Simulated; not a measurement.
**Geometry relaxation, with input and output: C$_{2}$H$_{8}$Si (part 1 of 2)**

System: C$_{2}$H$_{8}$Si.
Method: RKS PBE-D4/def2-SVP.

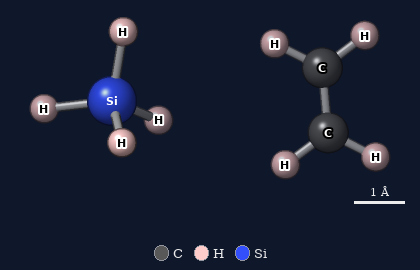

The input geometry (ball-and-stick view, seen at a tilt). Bond lengths as drawn: C–C 1.32 Å, C–H 1.08 Å and H–Si 1.46 Å.

**Input**
```yaml
crystal:
  periodic: [false, false, false]
  atoms:
    - {symbol: C, position_ang: [0.144700, 0.587700, -1.936300]}
    - {symbol: C, position_ang: [-0.048800, -0.712500, -2.009400]}
    - {symbol: H, position_ang: [0.340200, 1.187000, -2.810900]}
    - {symbol: H, position_ang: [0.114300, 1.113200, -0.995300]}
    - {symbol: H, position_ang: [-0.245800, -1.306400, -1.131800]}
    - {symbol: H, position_ang: [-0.022200, -1.243500, -2.947100]}
    - {symbol: Si, position_ang: [-0.056500, 0.074300, 2.366400]}
    - {symbol: H, position_ang: [-1.000200, -0.186100, 1.281500]}
    - {symbol: H, position_ang: [-0.771400, 0.081800, 3.640400]}
    - {symbol: H, position_ang: [0.578900, 1.373000, 2.156900]}
    - {symbol: H, position_ang: [0.966800, -0.968300, 2.385700]}
basis:
  gaussian: {orbitals: def2-SVP}
hamiltonian: {xc: pbe, dispersion: d4}
relax: {f_tol: 0.03, max_steps: 250}
```

Launch command:
```bash
dft run in.yaml --threads 4 --pin off --events-out ev --progress --plain --max-ram 9574MiB
```

**The program's output**
```
Functional definition: PBE
  name "PBE"
  cite "Perdew, Burke & Ernzerhof, Phys. Rev. Lett. 77, 3865 (1996) doi:10.1103/PhysRevLett.77.3865"
  parent pbe
  parameter kappa = 0.804
  parameter beta = 0.06672455060314922
  exchange = pbe_x(kappa = kappa, mu = beta*pi^2/3)
  correlation = pbe_c(beta = beta)
976 factors; their error is unknown
mean field evaluation 1: about -10062.3959 eV, gradient 4.7e1 eV
mean field evaluation 2: about -10058.3949 eV, gradient 6.2e1 eV
mean field evaluation 4: about -10068.9308 eV, gradient 6.6e-1 eV
mean field evaluation 8: about -10068.8713 eV, gradient 2.2e-1 eV
mean field evaluation 16: about -10068.8714 eV, gradient 3.1e-5 eV
mean field -10068.87141651 eV, -370.0241996305 hartree, gradient 3.1e-5 eV, S^2 0.000000; 0 other end points of the search recorded, 0 dependent functions left out
the calculation of the forces begins
reference -10068.87145310 eV, -370.0242009751 hartree; 17, 17 occupied and 69, 69 virtual orbitals, 976 factors
relax step   1: F+E_penalty+E_count = -10068.99919576 eV  Δ(F+E_penalty+E_count) = +0.000e0 eV  max|allowed force component| = 7.820e-1 eV/Å  Δτ_max = 0.0000 Å  (25 SCF iters, accepted)
these checks for a lower state are left out or cut short: starts, cluster_reference, orbital_swaps, neighbouring_geometries, increment
976 factors; their error is unknown
mean field -10068.98787415 eV, -370.0284793699 hartree, gradient 5.9e-6 eV, S^2 0.000000; 0 other end points of the search recorded, 0 dependent functions left out
[... from here on the field's lines of each further geometry are left out, up to the last ...]
relax step   2: F+E_penalty+E_count = -10069.11945536 eV  Δ(F+E_penalty+E_count) = -1.203e-1 eV  max|allowed force component| = 1.956e-1 eV/Å  Δτ_max = 0.0829 Å  (28 SCF iters, accepted)
relax step   3: F+E_penalty+E_count = -10069.12925528 eV  Δ(F+E_penalty+E_count) = -9.800e-3 eV  max|allowed force component| = 5.266e-2 eV/Å  Δτ_max = 0.0736 Å  (28 SCF iters, accepted)
relax step   4: F+E_penalty+E_count = -10069.12829176 eV  Δ(F+E_penalty+E_count) = +9.635e-4 eV  max|allowed force component| = 1.236e-1 eV/Å  Δτ_max = 0.0334 Å  (27 SCF iters, rejected (line search))
relax step   5: F+E_penalty+E_count = -10069.13008137 eV  Δ(F+E_penalty+E_count) = -8.261e-4 eV  max|allowed force component| = 1.369e-2 eV/Å  Δτ_max = 0.0161 Å  (28 SCF iters, accepted)
relax step   6: F+E_penalty+E_count = -10069.13161850 eV  Δ(F+E_penalty+E_count) = -1.537e-3 eV  max|allowed force component| = 5.422e-2 eV/Å  Δτ_max = 0.0525 Å  (26 SCF iters, accepted)
relax step   7: F+E_penalty+E_count = -10069.13015435 eV  Δ(F+E_penalty+E_count) = +1.464e-3 eV  max|allowed force component| = 2.546e-1 eV/Å  Δτ_max = 0.1321 Å  (27 SCF iters, rejected (line search))
relax step   8: F+E_penalty+E_count = -10069.13282209 eV  Δ(F+E_penalty+E_count) = -1.204e-3 eV  max|allowed force component| = 1.032e-1 eV/Å  Δτ_max = 0.0661 Å  (27 SCF iters, accepted)
relax step   9: F+E_penalty+E_count = -10069.13560155 eV  Δ(F+E_penalty+E_count) = -2.779e-3 eV  max|allowed force component| = 5.055e-2 eV/Å  Δτ_max = 0.0732 Å  (26 SCF iters, accepted)
relax step  10: F+E_penalty+E_count = -10069.13657795 eV  Δ(F+E_penalty+E_count) = -9.764e-4 eV  max|allowed force component| = 1.454e-1 eV/Å  Δτ_max = 0.1099 Å  (27 SCF iters, accepted)
relax step  11: F+E_penalty+E_count = -10069.13940308 eV  Δ(F+E_penalty+E_count) = -2.825e-3 eV  max|allowed force component| = 8.682e-2 eV/Å  Δτ_max = 0.0388 Å  (28 SCF iters, accepted)
relax step  12: F+E_penalty+E_count = -10069.14232126 eV  Δ(F+E_penalty+E_count) = -2.918e-3 eV  max|allowed force component| = 1.294e-1 eV/Å  Δτ_max = 0.1178 Å  (27 SCF iters, accepted)
relax step  13: F+E_penalty+E_count = -10069.14450142 eV  Δ(F+E_penalty+E_count) = -2.180e-3 eV  max|allowed force component| = 1.505e-1 eV/Å  Δτ_max = 0.0828 Å  (26 SCF iters, accepted)
relax step  14: F+E_penalty+E_count = -10069.14710261 eV  Δ(F+E_penalty+E_count) = -2.601e-3 eV  max|allowed force component| = 1.239e-1 eV/Å  Δτ_max = 0.0773 Å  (26 SCF iters, accepted)
relax step  15: F+E_penalty+E_count = -10069.14454853 eV  Δ(F+E_penalty+E_count) = +2.554e-3 eV  max|allowed force component| = 3.015e-1 eV/Å  Δτ_max = 0.1629 Å  (26 SCF iters, rejected (line search))
relax step  16: F+E_penalty+E_count = -10069.15139040 eV  Δ(F+E_penalty+E_count) = -4.288e-3 eV  max|allowed force component| = 8.891e-2 eV/Å  Δτ_max = 0.0815 Å  (27 SCF iters, accepted)
relax step  17: F+E_penalty+E_count = -10069.15420288 eV  Δ(F+E_penalty+E_count) = -2.812e-3 eV  max|allowed force component| = 1.376e-1 eV/Å  Δτ_max = 0.0976 Å  (27 SCF iters, accepted)
relax step  18: F+E_penalty+E_count = -10069.15387688 eV  Δ(F+E_penalty+E_count) = +3.260e-4 eV  max|allowed force component| = 3.080e-1 eV/Å  Δτ_max = 0.1463 Å  (27 SCF iters, rejected (line search))
relax step  19: F+E_penalty+E_count = -10069.15533172 eV  Δ(F+E_penalty+E_count) = -1.129e-3 eV  max|allowed force component| = 1.621e-1 eV/Å  Δτ_max = 0.0732 Å  (28 SCF iters, accepted)
relax step  20: F+E_penalty+E_count = -10069.15897680 eV  Δ(F+E_penalty+E_count) = -3.645e-3 eV  max|allowed force component| = 2.031e-2 eV/Å  Δτ_max = 0.0750 Å  (27 SCF iters, accepted)
relax step  21: F+E_penalty+E_count = -10069.16048956 eV  Δ(F+E_penalty+E_count) = -1.513e-3 eV  max|allowed force component| = 1.580e-1 eV/Å  Δτ_max = 0.1099 Å  (27 SCF iters, accepted)
relax step  22: F+E_penalty+E_count = -10069.16302163 eV  Δ(F+E_penalty+E_count) = -2.532e-3 eV  max|allowed force component| = 8.690e-2 eV/Å  Δτ_max = 0.0567 Å  (28 SCF iters, accepted)
relax step  23: F+E_penalty+E_count = -10069.16535894 eV  Δ(F+E_penalty+E_count) = -2.337e-3 eV  max|allowed force component| = 5.238e-2 eV/Å  Δτ_max = 0.0801 Å  (27 SCF iters, accepted)
relax step  24: F+E_penalty+E_count = -10069.16344595 eV  Δ(F+E_penalty+E_count) = +1.913e-3 eV  max|allowed force component| = 2.727e-1 eV/Å  Δτ_max = 0.1613 Å  (26 SCF iters, rejected (line search))
relax step  25: F+E_penalty+E_count = -10069.16246448 eV  Δ(F+E_penalty+E_count) = +2.894e-3 eV  max|allowed force component| = 3.789e-1 eV/Å  Δτ_max = 0.0367 Å  (28 SCF iters, rejected (line search))
relax step  26: F+E_penalty+E_count = -10069.16605342 eV  Δ(F+E_penalty+E_count) = -6.945e-4 eV  max|allowed force component| = 1.327e-2 eV/Å  Δτ_max = 0.0177 Å  (29 SCF iters, accepted)
relax step  27: F+E_penalty+E_count = -10069.16756434 eV  Δ(F+E_penalty+E_count) = -1.511e-3 eV  max|allowed force component| = 8.547e-2 eV/Å  Δτ_max = 0.0990 Å  (26 SCF iters, accepted)
relax step  28: F+E_penalty+E_count = -10069.16855190 eV  Δ(F+E_penalty+E_count) = -9.876e-4 eV  max|allowed force component| = 8.178e-2 eV/Å  Δτ_max = 0.0505 Å  (27 SCF iters, accepted)
relax step  29: F+E_penalty+E_count = -10069.16945688 eV  Δ(F+E_penalty+E_count) = -9.050e-4 eV  max|allowed force component| = 6.423e-2 eV/Å  Δτ_max = 0.0467 Å  (27 SCF iters, accepted)
relax step  30: F+E_penalty+E_count = -10069.17007928 eV  Δ(F+E_penalty+E_count) = -6.224e-4 eV  max|allowed force component| = 3.809e-2 eV/Å  Δτ_max = 0.0460 Å  (26 SCF iters, accepted)
the calculation of the forces begins
reference -10069.01774223 eV, -370.0295770016 hartree; 17, 17 occupied and 69, 69 virtual orbitals, 976 factors
relax step  31: F+E_penalty+E_count = -10069.17037563 eV  Δ(F+E_penalty+E_count) = -2.964e-4 eV  max|allowed force component| = 2.718e-2 eV/Å  Δτ_max = 0.0371 Å  (27 SCF iters, accepted)
```

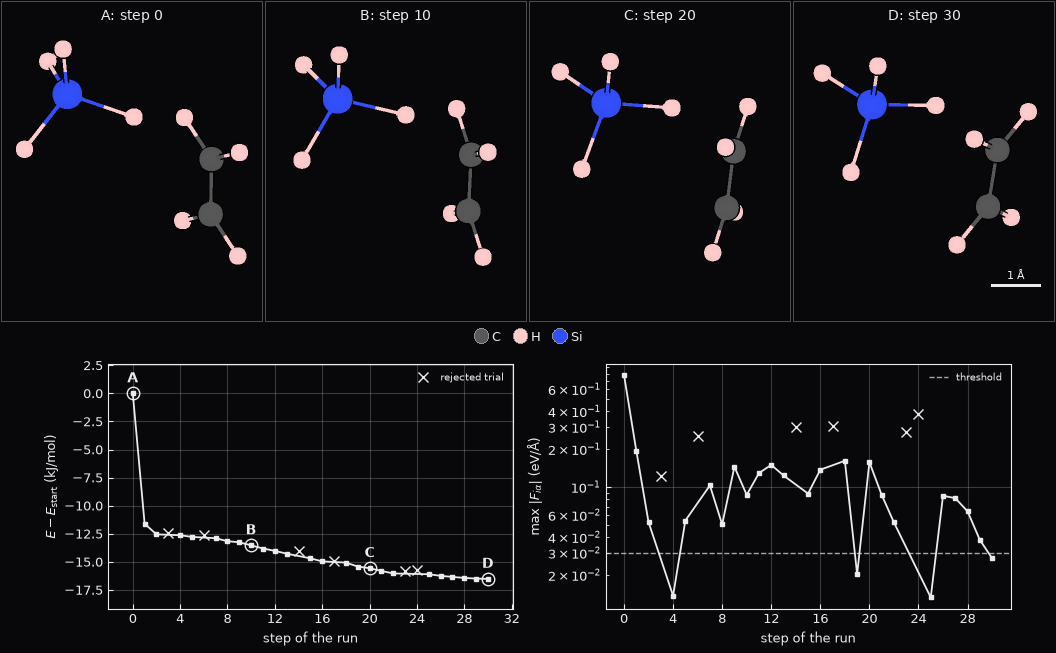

Frames of the relaxation (ball-and-stick view, seen at a tilt) above the curves, on which the letters mark them (the first geometry is step 0 here and step 1 in the log).

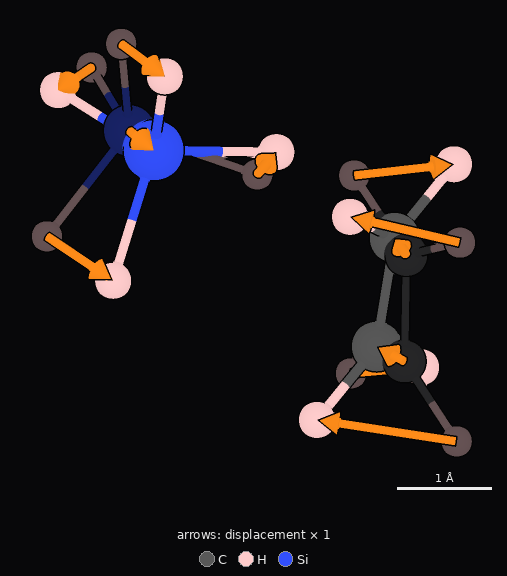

Start (faint) and end (solid) with the displacements as orange arrows, at true length (ball-and-stick view, seen at a tilt). The two geometries are laid on each other by the best rigid fit. H6 moves most after the best rigid fit: 1.52 Å. Largest moves by element: H 1.52 Å, Si 0.42 Å, C 0.39 Å. Distances before and after: Si7–H9 1.461 → 1.506 Å, Si7–H10 1.461 → 1.502 Å, C1–C2 1.317 → 1.342 Å, C1–H3 1.078 → 1.103 Å. The energy falls by 16.5 kJ/mol in 30 geometry steps. The largest force component goes from 0.78 to 0.027 eV/Å. The line search rejected the trial steps at points 3, 6, 14, 17, 23, 24 (counted from 0) and went back. (Atoms are counted from 1 in the order of the input.)

```
976 factors; their error is unknown
mean field -10069.01770582 eV, -370.0295756636 hartree, gradient 1.2e-5 eV, S^2 0.000000; 1 other end points of the search recorded, 0 dependent functions left out
the calculation of the forces begins
reference -10069.01774223 eV, -370.0295770016 hartree; 17, 17 occupied and 69, 69 virtual orbitals, 976 factors
Total energy: -10069.17041204 eV, -370.0351875137 hartree
Atom 0 at     0.008159     0.651199    -1.638756 Å, force    -0.000056     0.027177     0.008341 eV/Å
Atom 1 at    -0.054983    -0.688780    -1.624731 Å, force     0.001267    -0.023882    -0.011336 eV/Å
Atom 2 at     0.960882     1.185560    -1.792064 Å, force    -0.022835    -0.008214     0.004610 eV/Å
Atom 3 at    -0.890341     1.274410    -1.493582 Å, force     0.021350    -0.007096    -0.008409 eV/Å
Atom 4 at    -1.008260    -1.221854    -1.470969 Å, force     0.020552     0.004742     0.001381 eV/Å
Atom 5 at     0.843132    -1.312932    -1.767523 Å, force    -0.020129     0.007728     0.005450 eV/Å
Atom 6 at     0.029357     0.022225     1.949718 Å, force    -0.007104    -0.001508    -0.001083 eV/Å
Atom 7 at    -1.387049    -0.081797     1.460875 Å, force    -0.000921    -0.000066    -0.003176 eV/Å
Atom 8 at     0.021563     0.039162     3.455145 Å, force     0.006541    -0.000224     0.002414 eV/Å
Atom 9 at     0.652657     1.292883     1.447073 Å, force     0.001471     0.000389    -0.000109 eV/Å
Atom 10 at     0.824884    -1.159877     1.474915 Å, force    -0.000136     0.000954     0.001917 eV/Å
Dipole moment:     0.004171    -0.001106    -0.083330 e Å
```

**Trajectory as extended XYZ (Å, eV, eV/Å), 31 frames, from step=1 to step=31**
```
11
Properties=species:S:1:pos:R:3:forces:R:3 step=1 energy=-10068.99920
C     0.1447    0.5877   -1.9363    0.0964   0.6418   0.0421
C    -0.0488   -0.7125   -2.0094   -0.0985  -0.6399  -0.0320
H     0.3402    1.1870   -2.8109    0.1637   0.4805  -0.7214
H     0.1143    1.1132   -0.9953   -0.0287   0.4311   0.7797
H    -0.2458   -1.3064   -1.1318   -0.1644  -0.4886   0.7434
H    -0.0222   -1.2435   -2.9471    0.0296  -0.4224  -0.7820
Si   -0.0565    0.0743    2.3664    0.0046  -0.0063  -0.0179
H    -1.0002   -0.1861    1.2815   -0.5129  -0.1443  -0.5960
H    -0.7714    0.0818    3.6404   -0.3910   0.0034   0.6993
H     0.5789    1.3730    2.1569    0.3468   0.7173  -0.1212
H     0.9668   -0.9683    2.3857    0.5544  -0.5725   0.0059
11
Properties=species:S:1:pos:R:3:forces:R:3 step=2 energy=-10069.11946
C     0.1416    0.6001   -1.8870    0.0137   0.0744   0.0074
C    -0.0548   -0.7194   -1.9591   -0.0005  -0.0801  -0.0017
H     0.3595    1.2035   -2.7759    0.0422   0.1061  -0.1807
H     0.0927    1.1384   -0.9331   -0.0158   0.1016   0.1943
H    -0.2703   -1.3191   -1.0671   -0.0514  -0.1093   0.1898
H    -0.0074   -1.2619   -2.9106    0.0130  -0.0900  -0.1944
Si   -0.0520    0.0713    2.3065   -0.0002  -0.0066  -0.0057
H    -1.0152   -0.1956    1.2005   -0.1429  -0.0386  -0.1561
H    -0.7798    0.0791    3.6073   -0.1061   0.0019   0.1889
H     0.5948    1.3971    2.0921    0.0952   0.1956  -0.0382
H     0.9909   -0.9933    2.3265    0.1528  -0.1549  -0.0038
11
Properties=species:S:1:pos:R:3:forces:R:3 step=3 energy=-10069.12925
C     0.1368    0.6068   -1.8550   -0.0131   0.0370   0.0153
C    -0.0554   -0.7187   -1.9201   -0.0527  -0.0330   0.0109
H     0.3995    1.2006   -2.7473    0.0082  -0.0217   0.0358
H     0.0309    1.1614   -0.9058    0.0115  -0.0264  -0.0524
H    -0.3310   -1.3074   -1.0272    0.0340   0.0274  -0.0480
H     0.0376   -1.2739   -2.8695    0.0165   0.0189   0.0401
Si   -0.0430    0.0656    2.2650    0.0028  -0.0012  -0.0013
H    -1.0196   -0.2042    1.1552   -0.0038   0.0002   0.0117
H    -0.7730    0.0747    3.5789    0.0074   0.0004  -0.0032
H     0.6080    1.4026    2.0446   -0.0046  -0.0053  -0.0037
H     1.0092   -1.0072    2.2811   -0.0063   0.0037  -0.0053
11
Properties=species:S:1:pos:R:3:forces:R:3 step=4 energy=-10069.12829 accepted=F
C     0.1221    0.6112   -1.8537    0.0655   0.0106  -0.0026
C    -0.0742   -0.7142   -1.9156    0.1236  -0.0438   0.0031
H     0.4283    1.1954   -2.7394   -0.0547  -0.0245   0.0427
H     0.0075    1.1700   -0.9086   -0.0279  -0.0121  -0.0446
H    -0.3454   -1.3009   -1.0208   -0.0502   0.0297  -0.0484
H     0.0667   -1.2793   -2.8541   -0.0514   0.0418   0.0506
Si   -0.0398    0.0630    2.2584   -0.0020   0.0005  -0.0011
H    -1.0245   -0.2076    1.1547    0.0080   0.0032   0.0223
H    -0.7636    0.0732    3.5769    0.0180   0.0005  -0.0157
H     0.6103    1.4006    2.0331   -0.0116  -0.0214  -0.0010
H     1.0125   -1.0111    2.2691   -0.0173   0.0156  -0.0053
11
Properties=species:S:1:pos:R:3:forces:R:3 step=5 energy=-10069.13008
C     0.1348    0.6081   -1.8547   -0.0002   0.0111   0.0016
C    -0.0587   -0.7171   -1.9189    0.0015  -0.0137   0.0019
H     0.4110    1.1986   -2.7441    0.0010  -0.0068   0.0107
H     0.0230    1.1642   -0.9086   -0.0007  -0.0041  -0.0122
H    -0.3352   -1.3046   -1.0273   -0.0004   0.0074  -0.0115
H     0.0498   -1.2748   -2.8641    0.0029   0.0080   0.0128
Si   -0.0437    0.0646    2.2635   -0.0025  -0.0009  -0.0007
H    -1.0323   -0.2062    1.1649   -0.0045  -0.0003   0.0051
H    -0.7613    0.0756    3.5840    0.0077   0.0008   0.0019
H     0.6052    1.4009    2.0350   -0.0023  -0.0024  -0.0044
H     1.0075   -1.0089    2.2704   -0.0024   0.0009  -0.0053
11
Properties=species:S:1:pos:R:3:forces:R:3 step=6 energy=-10069.13162
C     0.1328    0.6124   -1.8457    0.0211  -0.0006  -0.0181
C    -0.0592   -0.7135   -1.9058    0.0542  -0.0065  -0.0266
H     0.4525    1.1930   -2.7279   -0.0193  -0.0122   0.0276
H    -0.0161    1.1770   -0.9102   -0.0097   0.0028  -0.0084
H    -0.3671   -1.2936   -1.0204   -0.0254  -0.0014  -0.0032
H     0.0962   -1.2801   -2.8401   -0.0177   0.0189   0.0343
Si   -0.0467    0.0603    2.2499   -0.0094  -0.0015   0.0010
H    -1.0752   -0.2133    1.1869    0.0147   0.0052   0.0252
H    -0.7173    0.0780    3.5968    0.0197   0.0001  -0.0261
H     0.5967    1.3952    1.9930   -0.0117  -0.0169  -0.0006
H     1.0034   -1.0153    2.2238   -0.0166   0.0121  -0.0051
11
Properties=species:S:1:pos:R:3:forces:R:3 step=7 energy=-10069.13015 accepted=F
C     0.1322    0.6211   -1.8180    0.0792   0.1379  -0.0550
C    -0.0536   -0.7062   -1.8702    0.1320  -0.1481  -0.1334
H     0.5531    1.1802   -2.6797   -0.1203  -0.0854   0.2106
H    -0.1148    1.2059   -0.9103    0.0269  -0.0582  -0.1599
H    -0.4490   -1.2686   -1.0047   -0.0089   0.0264  -0.1086
H     0.2116   -1.2921   -2.7769   -0.1084   0.1274   0.2546
Si   -0.0532    0.0514    2.2112   -0.1055  -0.0263   0.0242
H    -1.1856   -0.2264    1.2457    0.1383   0.0335   0.1189
H    -0.6015    0.0840    3.6220    0.0751  -0.0036  -0.1697
H     0.5722    1.3825    1.8837   -0.0388  -0.0582   0.0158
H     0.9887   -1.0316    2.0972   -0.0696   0.0548   0.0025
11
Properties=species:S:1:pos:R:3:forces:R:3 step=8 energy=-10069.13282
C     0.1424    0.6105   -1.8400   -0.0150   0.0507   0.0490
C    -0.0382   -0.7156   -1.9014   -0.1032  -0.0397   0.0395
H     0.4739    1.1923   -2.7145    0.0403   0.0158  -0.0214
H    -0.0418    1.1773   -0.9117   -0.0008  -0.0050  -0.0154
H    -0.3931   -1.2916   -1.0299    0.0476   0.0062  -0.0044
H     0.1328   -1.2821   -2.8298    0.0321  -0.0263  -0.0352
Si   -0.0526    0.0615    2.2464   -0.0071  -0.0049  -0.0170
H    -1.1249   -0.2056    1.2297   -0.0243  -0.0020  -0.0087
H    -0.6631    0.0806    3.6186    0.0002  -0.0023   0.0159
H     0.5795    1.3941    1.9627    0.0152   0.0060  -0.0032
H     0.9851   -1.0213    2.1700    0.0149   0.0017   0.0008
11
Properties=species:S:1:pos:R:3:forces:R:3 step=9 energy=-10069.13560
C     0.1434    0.6145   -1.8190   -0.0085   0.0279   0.0156
C    -0.0359   -0.7124   -1.8774   -0.0448  -0.0288   0.0158
H     0.5180    1.1867   -2.6834    0.0167   0.0112   0.0049
H    -0.0819    1.1891   -0.9049    0.0025   0.0032  -0.0145
H    -0.4203   -1.2818   -1.0142    0.0201   0.0009  -0.0143
H     0.1816   -1.2864   -2.7928    0.0139  -0.0133   0.0028
Si   -0.0594    0.0574    2.2175   -0.0367  -0.0167   0.0114
H    -1.1841   -0.2088    1.2521    0.0367   0.0098   0.0368
H    -0.6039    0.0814    3.6216    0.0211  -0.0023  -0.0505
H     0.5671    1.3869    1.9029   -0.0047  -0.0037  -0.0028
H     0.9753   -1.0265    2.0977   -0.0163   0.0120  -0.0052
```

Run time: the run behind this (11 atoms in its input) needed 22 s of wall time on 4 threads of Arm Neoverse V1. The host was shared, and the program was a development build.
